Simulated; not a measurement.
Single-point calculation of WSe2

System: WSe2 (P6₃/mmc, 6 atoms in the cell).
Method: DFT, LDA, all-electron LAPW, scalar-relativistic; levels at fixed fractional wave vectors of a strained or displaced cell, no spin polarisation.

The structure derives from an entry of the Crystallography Open Database. It belongs to a series of runs on one base structure; here: under 4 GPa. Figures and captions count atoms from 1; the log counts them from 0 in places.

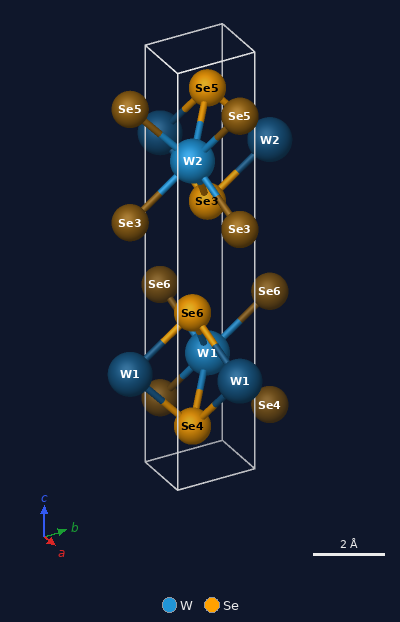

The structure (ball-and-stick view of the cell of the calculation, seen slightly off an axis; neighbours outside the cell are drawn fainter; atoms are numbered from 1 in the order of the input). Near neighbours in the crystal (not all of them lie inside the picture): W has 6 Se at 2.50 Å; Se has 3 W at 2.50 Å.

## Input
```yaml
crystal:
  lattice:
    - [3.21323562832, 0.0, 0.0]
    - [-1.60661781416, 2.78274368247, 0.0]
    - [0.0, 0.0, 12.3024492688]
  atoms:
    - { symbol: W, position: [0.333333333333, 0.666666666667, 0.25] }
    - { symbol: W, position: [0.666666666667, 0.333333333333, 0.75] }
    - { symbol: Se, position: [0.333333333333, 0.666666666667, 0.614062573617] }
    - { symbol: Se, position: [0.666666666667, 0.333333333333, 0.114062573617] }
    - { symbol: Se, position: [0.333333333333, 0.666666666667, 0.885937426383] }
    - { symbol: Se, position: [0.666666666667, 0.333333333333, 0.385937426383] }
kpoints:
  mp_grid: { grid: [8, 8, 2] }
scf:
  occupations: { method: fixed }
  convergence: { dr2_threshold: 1.0e-10 }
hamiltonian:
  xc: lda
  pseudopotentials: { kind: all_electron, lapw: { basis_error: 0.0005 } }
output:
  forces: true
  stress: true
  eigenstates:
    kpoints:
      - [0.0, 0.0, 0.0]
      - [-0.363201352, 0.181600676, 0.0]
      - [-0.181600675, -0.181600676, 0.0]
      - [-0.181600675, 0.363201352, 0.0]
      - [-0.666666667, 0.333333333, 0.0]
      - [0.0, 0.0, -0.5]
      - [-0.5, 0.0, 0.0]
      - [-0.5, 0.5, 0.0]
      - [0.0, -0.5, 0.0]
      - [-0.5, 0.0, -0.5]
      - [-0.5, 0.5, -0.5]
      - [0.0, -0.5, -0.5]
  eigenvalues: true
```

Hardware: 1 thread of Intel Xeon (Granite Rapids), 64 GiB of memory available, shared host.

Run as:
```bash
dft run input.yaml --threads 1 --pin off --max-ram 3072MiB --backend cpu --events-out ev --progress --plain --runs-dir out
```

## Log
```
LAPW: plane waves up to 9.588 Å⁻¹, error target 5.0e-4 eV per atom; small_component_spin mean_spin; Se in spheres of 1.191 Å, 24 of its electrons in bands, Dirac shells []; W in spheres of 1.306 Å, 44 of its electrons in bands, Dirac shells [] (how accurate: hamiltonian.pseudopotentials.lapw.basis_error, Limitations)
Engine: dft, x86_64-unknown-linux-gnu
Pseudopotentials: kind: all_electron
Pseudopotential: W, LAPW, valence charge 44, lapw/all_electron/scalar/gaussian/W, Koelling and Harmon's equation, gaussian nucleus
Pseudopotential: Se, LAPW, valence charge 24, lapw/all_electron/scalar/gaussian/Se, Koelling and Harmon's equation, gaussian nucleus
Functional definition: SPW92
  exchange = slater_x
  correlation = pw_c
davidson cushion auto → on  (no smearing: the cushion is to keep the highest requested band from converging to the state above it; pin scf.eigensolver.cushion to override)
Crystal: 6 atoms, lattice volume = 110.004 Å³
Basis set: ecut = 350.25044028577065 eV, 1609 PW (Γ), exchange–correlation at level 2
Bands: 111, of which v1, the nominal top of the filled ones, is band 92 counted from 1 (91 counted from 0)
Symmetry: 24 space group operations
Space group: P63/mmc (ITA 194), of the structure as read, at distance tolerance 4.8e-5 Å
k-points: 20 of 128
Non-local potential: W, projectors of the file, none
Non-local potential: Se, projectors of the file, none
Initial density: superposition of atomic densities (chi_scale 0.1, normalization cell, long waves kept (reshape's long-wave potential 0.07 eV rms))
Initial wavefunctions: plane waves of lowest kinetic energy (no species holds an atomic orbital)
Functional: x = slater, c = lda
iter 1 solved again at ethr=1.17e-3 eV; its pass at ethr=1.00e-1 eV (dr2=2.15e0 eV) is discarded
SCF iter   1: F=—  HF=-1142058.944576 eV  |F-HF|=—  |Δ(HF+E_count)|=         —  Δρ=2.88e-2  dr2=2.15e0  ethr=1.17e-3  ⟨swp⟩=2.0  Hψ=13605  notcnv=0
preconditioner: auto → Resta (q_TF=auto, 2.973 Å⁻¹)  ε∞=2.7  [insulator: Δε(μ)=0.814 eV  Ē_g=21.974 eV  n_scr=52 (ndim 8)  ℏωp=28.3 eV  f_vac=0.082  ε∞_Penn≈2.7]
SCF iter   2: F=—  HF=-1142058.365017 eV  |F-HF|=—  |Δ(HF+E_count)|=   5.80e-1  Δρ=1.52e-2  dr2=2.84e-1  ethr=1.17e-3  ⟨swp⟩=3.0  Hψ=6992  notcnv=0
SCF iter   3: F=—  HF=-1142058.282078 eV  |F-HF|=—  |Δ(HF+E_count)|=   8.29e-2  Δρ=5.16e-3  dr2=8.65e-2  ethr=1.54e-4  ⟨swp⟩=2.3  Hψ=6910  notcnv=0
SCF iter   4: F=—  HF=-1142058.263833 eV  |F-HF|=—  |Δ(HF+E_count)|=         —  Δρ=3.00e-3  dr2=2.08e-2  ethr=4.70e-5  ⟨swp⟩=3.0  Hψ=7012  notcnv=0
the basis was enlarged: its passes take 381.9 KiB over the memory plan, 1 of 1 planned eigensolver slots
iter 5 solved again at ethr=9.54e-7 eV; its pass at ethr=1.13e-5 eV (dr2=1.76e-3 eV) is discarded
SCF iter   5: F=—  HF=-1142058.262356 eV  |F-HF|=—  |Δ(HF+E_count)|=   1.48e-3  Δρ=8.75e-4  dr2=1.76e-3  ethr=9.54e-7  ⟨swp⟩=2.0  Hψ=11805  notcnv=0
SCF iter   6: F=—  HF=-1142058.260881 eV  |F-HF|=—  |Δ(HF+E_count)|=   1.47e-3  Δρ=3.93e-4  dr2=2.34e-4  ethr=9.54e-7  ⟨swp⟩=2.0  Hψ=6900  notcnv=0
SCF iter   7: F=—  HF=-1142058.260876 eV  |F-HF|=—  |Δ(HF+E_count)|=   4.60e-6  Δρ=1.09e-4  dr2=2.79e-5  ethr=1.27e-7  ⟨swp⟩=2.5  Hψ=6911  notcnv=0
SCF iter   8: F=—  HF=-1142058.260875 eV  |F-HF|=—  |Δ(HF+E_count)|=   1.85e-6  Δρ=2.88e-5  dr2=1.46e-6  ethr=1.52e-8  ⟨swp⟩=3.0  Hψ=7034  notcnv=0
SCF iter   9: F=—  HF=-1142058.260875 eV  |F-HF|=—  |Δ(HF+E_count)|=   1.10e-7  Δρ=5.82e-6  dr2=7.04e-8  ethr=7.95e-10  ⟨swp⟩=3.0  Hψ=7019  notcnv=0
SCF iter  10: F=—  HF=-1142058.260875 eV  |F-HF|=—  |Δ(HF+E_count)|=   4.56e-8  Δρ=2.46e-6  dr2=7.18e-9  ethr=3.82e-11  ⟨swp⟩=3.0  Hψ=7027  notcnv=0
SCF iter  11: F=—  HF=-1142058.260875 eV  |F-HF|=—  |Δ(HF+E_count)|=   1.16e-9  Δρ=7.45e-7  dr2=6.15e-10  ethr=3.08e-11 (applied; sched 3.90e-12)  ⟨swp⟩=2.6  Hψ=6917  notcnv=0
SCF iter  12: F=-1142058.260875 eV  HF=-1142058.260875 eV  |F-HF|=6.98e-10  |Δ(HF+E_count)|=  4.66e-10  Δρ=9.64e-8  dr2=9.72e-12  ethr=3.07e-11 (applied; sched 1.00e-12)  ⟨swp⟩=2.0  Hψ=6900  notcnv=0
SCF 1 converged in 12 iterations: F = -1142058.260875 eV  dr2 = 9.72e-12
```

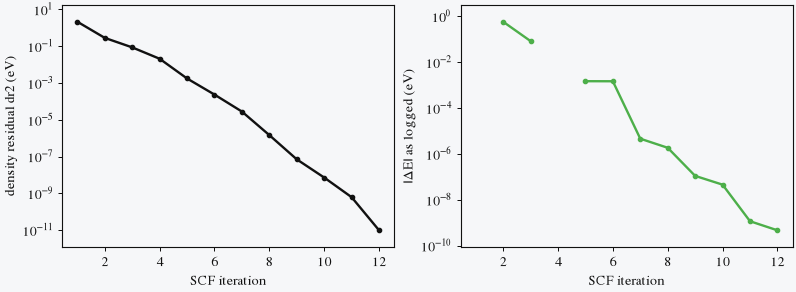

Convergence of the self-consistent field: density residual dr2 and size of the energy change against the SCF iteration. The residual falls at every step.

```
NSCF: frozen V_eff on 12 k-points
SCF converged after 12 iterations
Free energy (F): -1142058.260875 eV
Harris-Foulkes:  -1142058.260875 eV  (|F-HF|=6.98e-10)
Internal energy: -1142058.260875 eV  (E = F + TS)
E sigma→0 (E₀):  -1142058.260875 eV
Fermi energy:    17.041604 eV
--- Per-component energies (eV) ---
  E_band       = -15422.404878
  E_kinetic    = 1253269.819041
  E_xc         = -26393.910599
  E_electrostatic = -2368934.169317  (all electrons and nuclei)
  E_smearing   = -0.000000  (= −TS)
  E_closure    = 0.000000  (closes the sum)
  E_atoms      = -1142012.768069  (free atoms, spherical and without spin; not in F)
  Σ components = -1142058.260875   (vs F -1142058.260875, Δ=0.00e0)
  Basis errors (estimates in eV, not in F): energy 2.0e-4 per atom: plane waves 1.8e-4 (9.8e-5 summed), levels above the bands 0.0e0, relativity 8.1e-9, radial functions 2.0e-5, core shells 1.2e-7; eigenvalues (radial functions only) 7.2e-7; not estimated: angular momenta, meshes, grids; target (lapw.basis_error) 5.0e-4; muffin-tin radii Se 1.191 Å, W 1.306 Å
--- Forces (eV/Å), atoms counted from 1 ---
  atom   1  W     -0.00000000     0.00000000     0.00000000
  atom   2  W     -0.00000000    -0.00000000    -0.00000000
  atom   3  Se    -0.00000000     0.00000000    -0.00271456
  atom   4  Se     0.00000000    -0.00000000    -0.00271456
  atom   5  Se     0.00000000     0.00000000     0.00271456
  atom   6  Se    -0.00000000    -0.00000000     0.00271456
  max |Σ_I F_I| component: 2.31e-17 eV/Å
--- Stress (GPa, compression-positive) ---
        4.036602       0.000000      -0.000000
        0.000000       4.036602      -0.000000
       -0.000000      -0.000000       4.038421
  P = ⅓ Tr σ = 4.0372 GPa (40.372 kbar)
--- Band table (eV; the first three rows and the last of 20) ---
  k-point 0: bands = ["-400.3125", "-400.3125", "-400.3048", "-400.3048", "-400.3048", "-400.3048", "-215.9136", "-215.9136", "-215.9136", "-215.9136", "-215.9016", "-215.9016", "-215.9016", "-215.9016", "-215.9006", "-215.9006", "-190.2562", "-190.2562", "-190.2562", "-190.2562", "-130.3055", "-130.3055", "-130.3055", "-130.3055", "-130.3055", "-130.3055", "-130.3055", "-130.3055", "-130.2730", "-130.2730", "-130.2730", "-130.2730", "-57.2160", "-57.2160", "-31.0773", "-31.0773", "-31.0770", "-31.0770", "-31.0765", "-31.0765", "-31.0762", "-31.0762", "-31.0551", "-31.0551", "-31.0540", "-31.0540", "-31.0540", "-31.0540", "-31.0529", "-31.0529", "-31.0458", "-31.0452", "-31.0436", "-31.0430", "-21.5633", "-21.5632", "-21.3548", "-21.3548", "-21.3548", "-21.3548", "-11.5158", "-11.5158", "-11.5158", "-11.5158", "-11.5045", "-11.5045", "-11.5019", "-11.5019", "-11.5019", "-11.5019", "-11.5007", "-11.5007", "-11.4887", "-11.4887", "1.1161", "1.6083", "2.2659", "3.0708", "9.1636", "10.8564", "12.7189", "14.2262", "14.2262", "14.2583", "14.2583", "15.4051", "15.4051", "15.4934", "15.5137", "15.5137", "16.3113", "17.0416", "19.7028", "19.7028", "19.7179", "19.7179", "19.8002", "19.8002", "20.1222", "20.1222", "21.8552", "22.4581", "24.6606", "25.5471", "25.9747", "27.1212", "27.1212", "27.9398", "27.9939", "27.9939", "28.3194"]
  k-point 1: bands = ["-400.3125", "-400.3125", "-400.3048", "-400.3048", "-400.3048", "-400.3048", "-215.9136", "-215.9136", "-215.9136", "-215.9136", "-215.9016", "-215.9016", "-215.9016", "-215.9016", "-215.9006", "-215.9006", "-190.2562", "-190.2562", "-190.2562", "-190.2562", "-130.3055", "-130.3055", "-130.3055", "-130.3055", "-130.3055", "-130.3055", "-130.3055", "-130.3055", "-130.2730", "-130.2730", "-130.2730", "-130.2730", "-57.2160", "-57.2160", "-31.0772", "-31.0772", "-31.0772", "-31.0772", "-31.0763", "-31.0763", "-31.0763", "-31.0763", "-31.0548", "-31.0548", "-31.0548", "-31.0548", "-31.0532", "-31.0532", "-31.0532", "-31.0532", "-31.0455", "-31.0455", "-31.0432", "-31.0432", "-21.5633", "-21.5633", "-21.3548", "-21.3548", "-21.3548", "-21.3548", "-11.5158", "-11.5158", "-11.5158", "-11.5158", "-11.5045", "-11.5045", "-11.5019", "-11.5019", "-11.5019", "-11.5019", "-11.5007", "-11.5007", "-11.4887", "-11.4887", "1.2972", "1.2972", "2.7248", "2.7248", "9.8267", "9.8267", "14.0953", "14.0953", "14.2417", "14.2417", "14.2417", "14.2417", "15.4593", "15.4593", "15.4593", "15.4593", "16.8629", "16.8629", "19.6901", "19.6901", "19.6901", "19.6901", "19.9799", "19.9799", "19.9799", "19.9799", "22.1922", "22.1922", "25.0480", "25.0480", "26.7556", "26.7556", "27.4935", "27.4935", "27.4935", "27.4935", "28.6257"]
  k-point 2: bands = ["-400.3125", "-400.3125", "-400.3048", "-400.3048", "-400.3048", "-400.3048", "-215.9136", "-215.9136", "-215.9136", "-215.9136", "-215.9016", "-215.9016", "-215.9016", "-215.9016", "-215.9006", "-215.9006", "-190.2562", "-190.2562", "-190.2562", "-190.2562", "-130.3056", "-130.3056", "-130.3056", "-130.3056", "-130.3056", "-130.3055", "-130.3055", "-130.3055", "-130.2730", "-130.2730", "-130.2730", "-130.2730", "-57.2139", "-57.2139", "-31.0771", "-31.0769", "-31.0767", "-31.0764", "-31.0764", "-31.0762", "-31.0756", "-31.0754", "-31.0553", "-31.0553", "-31.0545", "-31.0542", "-31.0541", "-31.0541", "-31.0534", "-31.0529", "-31.0454", "-31.0448", "-31.0431", "-31.0425", "-21.5538", "-21.5537", "-21.4006", "-21.4006", "-21.3653", "-21.3653", "-11.5160", "-11.5160", "-11.5151", "-11.5151", "-11.5032", "-11.5032", "-11.5027", "-11.5027", "-11.5021", "-11.5021", "-11.5001", "-11.5001", "-11.4903", "-11.4903", "1.3745", "1.8640", "2.4189", "3.1806", "9.4897", "11.1784", "12.5153", "13.5018", "13.5854", "14.4614", "14.5202", "14.5240", "14.9872", "15.1208", "15.3065", "15.5797", "16.2990", "16.5236", "19.0687", "19.3501", "19.3633", "19.4690", "19.5723", "19.8556", "20.0090", "20.2765", "23.0301", "23.5395", "25.4344", "25.6938", "26.5168", "26.6411", "27.2071", "27.3655", "27.9571", "28.1917", "28.2634"]
  k-point 19: bands = ["-400.3125", "-400.3125", "-400.3048", "-400.3048", "-400.3048", "-400.3048", "-215.9136", "-215.9136", "-215.9136", "-215.9136", "-215.9016", "-215.9016", "-215.9016", "-215.9016", "-215.9006", "-215.9006", "-190.2562", "-190.2562", "-190.2562", "-190.2562", "-130.3056", "-130.3056", "-130.3056", "-130.3056", "-130.3056", "-130.3056", "-130.3056", "-130.3056", "-130.2730", "-130.2730", "-130.2730", "-130.2730", "-57.1998", "-57.1998", "-31.0758", "-31.0758", "-31.0741", "-31.0741", "-31.0725", "-31.0725", "-31.0724", "-31.0724", "-31.0571", "-31.0571", "-31.0559", "-31.0559", "-31.0548", "-31.0548", "-31.0544", "-31.0544", "-31.0425", "-31.0425", "-31.0399", "-31.0399", "-21.6074", "-21.6074", "-21.5193", "-21.5193", "-21.4911", "-21.4911", "-11.5155", "-11.5155", "-11.5126", "-11.5126", "-11.5067", "-11.5067", "-11.5054", "-11.5054", "-11.5006", "-11.5006", "-11.4961", "-11.4961", "-11.4944", "-11.4944", "3.8736", "3.8736", "3.9871", "3.9871", "10.6266", "10.6266", "10.8841", "10.8841", "12.0764", "12.0764", "12.5435", "12.5435", "13.5575", "13.5575", "14.0944", "14.0944", "16.3419", "16.3419", "18.6610", "18.6610", "19.3106", "19.3106", "20.1141", "20.1141", "21.4000", "21.4000", "23.1063", "23.1063", "24.0793", "24.0793", "25.8247", "25.8247", "27.5395", "27.5395", "28.7425", "28.7425", "28.9492"]
```

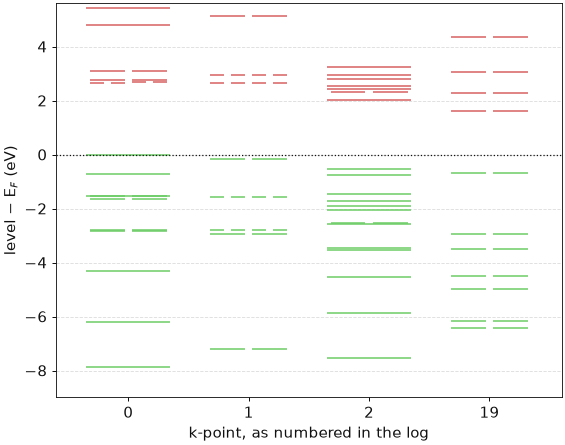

Kohn–Sham levels near the Fermi level (dotted) at the few k-points that the log prints; levels within 0.02 eV of each other stand side by side. Among these points the highest filled and lowest empty levels are 1.62 eV apart; the gap on the full mesh, 0.79 eV, has an edge at a point that isn't printed.

## Results in brief

```json
{"quantity": "outcome", "value": "converged"}
{"quantity": "space group (tolerance 0.01 Å)", "value": "P6₃/mmc (194)"}
{"quantity": "electrons in bands (core shells apart)", "value": "184"}
{"quantity": "free energy", "value": "−1142058.2609 eV"}
{"quantity": "Fermi energy", "value": "17.042 eV"}
{"quantity": "gap on the k-point mesh", "value": "0.79 eV"}
{"quantity": "pressure", "value": "4.04 GPa"}
{"quantity": "largest force (length of the vector)", "value": "0.003 eV/Å"}
{"quantity": "wall time", "value": "79 s"}
{"quantity": "peak memory", "value": "0.85 GiB"}
```

Spin–orbit coupling is left out, which matters for W.
